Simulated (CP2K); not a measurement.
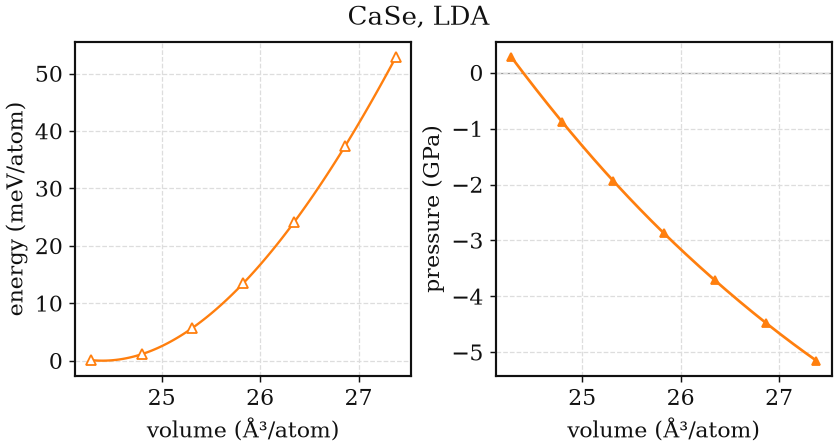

Method: DFT in Gaussian orbitals with a plane-wave density, no spin polarisation; energies at scaled volumes of the given cell, shape and fractions fixed, counted from the fit's minimum, third-order Birch-Murnaghan fit (CP2K 2026.2). Level: LDA.

- k mesh: 8×8×8
- occupations: Fermi–Dirac
- smearing width: 0.0259 eV
- potentials: GTH PADE with UZH TZVP basis
- density cutoff: 6123 eV
- program settings: ngrids 4, basis sets Se TZVP-MOLOPT-PBE-GTH-q6, basis sets Ca TZVP-MOLOPT-PBE-GTH-q10, cutoff ry 450 Ry, rel cutoff ry 60 Ry

Structure:
```yaml
crystal:
  lattice:
    - [4.18042, 0.00000, 0.00000]
    - [2.09021, 3.62035, 0.00000]
    - [2.09021, 1.20678, 3.41329]
  atoms:
    - { symbol: Se, position: [0.50000, 0.50000, 0.50000] }
    - { symbol: Ca, position: [0.00000, 0.00000, 0.00000] }
```

**Figure.** Energy and pressure against volume for CaSe, space group Fm-3m (No. 225).

A third-order Birch–Murnaghan fit gives V0 = 24.40 Å³/atom, B0 = 56.8 GPa and B′ = 4.2. The energy rises from 0.11 meV/atom at volume 24.28 Å³/atom to 52.89 meV/atom at 27.38 Å³/atom. The pressure falls from 0.28 GPa at volume 24.28 Å³/atom to −5.15 GPa at 27.38 Å³/atom, and changes sign near 24.40 Å³/atom.

Timing: the LDA equation of state behind this (2 atoms in its input) took 2.2 min of wall time on one thread of Arm Neoverse V1. The host was shared, so the time is rough.
